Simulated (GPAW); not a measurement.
# S K edges of 7 compounds: what sets the onset?

Does the rising S K edge follow the band gap or the bond length? All spectra come from one set-up (GPAW, PBE, full core hole (charged cell), supercells with 5.5 to 7.2 Å between holes, Gaussian full width 0.9 eV up to 4 eV, rising linearly to 3.5 eV at 25 eV, without spin-orbit coupling).

The database entry behind the starting cell differs from later determinations by our own check (about 0.15 % long), so it need not match the best structure at ambient conditions.

**1. The compounds, by rising edge**

| crystal | nearest neighbours | gap on the mesh (eV) | own zero (eV) | rising edge (eV) | area from −2 to 6 eV about the zero | first maximum above the zero (eV) |
| --- | --- | --- | --- | --- | --- | --- |
| SrLi2SnS4 (I-42m) | 1 Sn at 2.37 Å and 2 Li at 2.47 Å | 2.68 | 2466.2 | 2466.0 | 6.7 | 0.3 |
| HfS2 (P-3m1) | 3 Hf at 2.54 Å | 1.19 | 2465.5 | 2466.2 | 6.0 | 1.1 |
| MoS2 (R3m) | 3 Mo at 2.39 Å | 0.92 | 2466.7 | 2466.5 | 7.1 | 0.6 |
| Na2S (Fm-3m) | 8 Na at 2.83 Å | 2.49 | 2465.4 | 2467.1 | 6.0 | 2.2 |
| CdS (Greenockite, P6_3mc) | 1 Cd at 2.53 Å and 3 Cd at 2.54 Å | 1.18 | 2465.4 | 2467.1 | 7.3 | 2.8 |
| Li2S (Fm-3m) | 8 Li at 2.46 Å | 3.38 | 2467.3 | 2468.4 | 7.7 | 1.8 |
| BeS (F-43m) | 4 Be at 2.10 Å | 3.20 | 2467.8 | 2469.2 | 7.0 | 3.9 |

The rising edge is where the scaled intensity first reaches 0.6 (total-energy differences plus the lowest empty eigenvalue of the charged cell, less 16.9 eV, the free-atom term for the hole's spin). Curves have a mean of 1 over their first 20 eV.

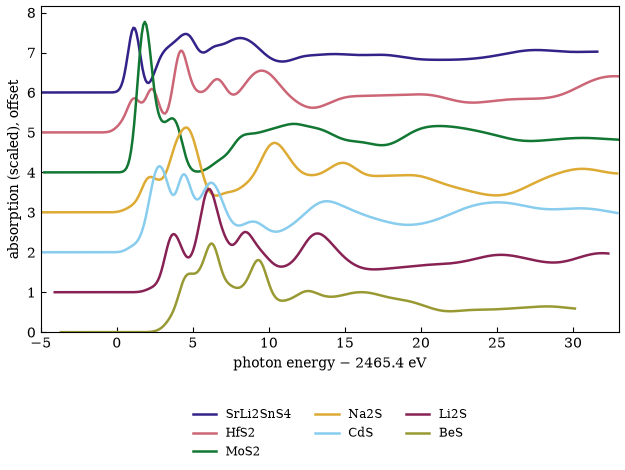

The S K edges, lowest rising edge at the top.

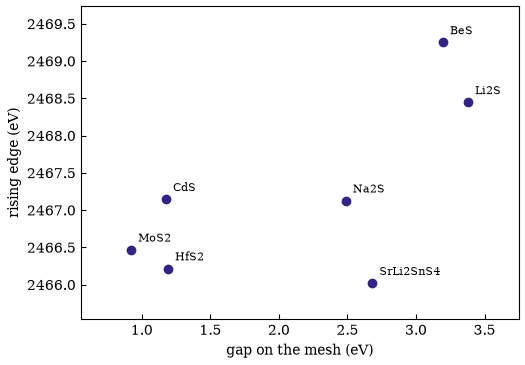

Rising edge against the computed gap.

**2. Reading**

The rising edge spans 3.2 eV, from SrLi2SnS4 (I-42m) to BeS (F-43m). Its correlation with the gap is moderate (r = +0.66, slope +0.77 eV per eV), and that with the nearest distance weak (r = -0.43). The zeros themselves follow the gap with a slope of +0.56 (r = +0.61). The curves also reach 0.6 at different heights above their zeros (-0.2 to 1.7 eV), depending on how much absorber p character the lowest empty bands hold. Predicting each rising edge from a line through the other rows misses by 0.9 eV on average, against 1.1 eV for the others' mean, so the gap is little or no better a guide than the mean. Farthest from the straight line in the gap is SrLi2SnS4 (I-42m) (-1.6 eV). With 7 compounds this is a sample, not a law.

 Lifetime broadening is put in by hand, and intensities beyond about 20 eV depend on it. Meshes are coarse enough for small ripples in SrLi2SnS4 (I-42m), HfS2 (P-3m1), MoS2 (R3m), Na2S (Fm-3m), CdS (Greenockite, P6_3mc), Li2S (Fm-3m) and BeS (F-43m). Some cells keep the holes under 6.5 Å apart, so shapes are probably not fully converged. MoS2 (R3m) has several inequivalent sites of the absorber; only the listed one is shown, while a measurement adds them all. The structures are entries of the Crystallography Open Database and the Materials Project (computed), used as given.

Wall times in the study that this comes from, which may hold more runs than are used here (GPAW, PBE), on shared hosts:

| run | formula | atoms | k-mesh | cutoff | spectrum's k-mesh | empty bands | core hole | hardware | runs | wall time |
| --- | --- | --- | --- | --- | --- | --- | --- | --- | --- | --- |
| SCF | HfS2 | 3 to 12 | 3×3×3 to 8×8×4 | 430 eV | – | – | – | 4 MPI ranks of Intel Xeon Platinum 8259CL at 2.50GHz (Skylake/Cascade Lake) | 2 | 17 to 59 s each |
| core-level spectrum | HfS2 | 12 | 3×3×3 | 430 eV | 3×3×3 | 188 | FCH | 4 MPI ranks of Intel Xeon Platinum 8259CL at 2.50GHz (Skylake/Cascade Lake) | 1 | 4.1 min |
| SCF | Li2S; Na2S | 3 to 18 | 3×3×3 to 8×8×8 | 500 eV | – | – | – | 4 MPI ranks of Arm Neoverse V2 | 4 | 3.6 to 15 s each |
| core-level spectrum | Li2S; Na2S | 12 to 18 | 3×3×3 | 500 eV | 3×3×3 to 4×4×4 | 167 to 169 | FCH | 4 MPI ranks of Arm Neoverse V2 | 2 | 1.8 min each |
| SCF | BeS | 2 to 16 | 3×3×3 to 9×9×9 | 430 eV | – | – | – | 4 MPI ranks of Intel Xeon 6975P-C (Granite Rapids) | 2 | 5.1 to 14 s each |
| core-level spectrum | BeS | 16 | 3×3×3 | 430 eV | 4×4×4 | 138 | FCH | 4 MPI ranks of Intel Xeon 6975P-C (Granite Rapids) | 1 | 90 s |
| SCF | SrLi2SnS4; CdS | 4 to 12 | 3×3×3 to 7×7×4 | 430 eV to 500 eV | – | – | – | 4 MPI ranks of Intel Xeon Platinum 8488C (Sapphire Rapids) | 4 | 11 to 31 s each |
| core-level spectrum | SrLi2SnS4; CdS | 8 to 12 | 3×3×3 | 430 eV to 500 eV | 4×4×4 | 107 to 182 | FCH | 4 MPI ranks of Intel Xeon Platinum 8488C (Sapphire Rapids) | 2 | 43 s to 4.1 min each |
| SCF | MoS2 | 3 to 9 | 4×4×3 to 9×9×9 | 430 eV | – | – | – | 4 MPI ranks of Intel Xeon Platinum 8581C at 2.30GHz (Emerald Rapids) | 6 | 18 to 31 s each |
| core-level spectrum | MoS2 | 9 | 4×4×3 | 430 eV | 5×5×4 | 113 | FCH | 4 MPI ranks of Intel Xeon Platinum 8581C at 2.30GHz (Emerald Rapids) | 1 | 80 s |

[Hosts, paths, dates, database ids (printed as entryN), source tags and the programs' standing remarks are cut or masked in the printed files.]
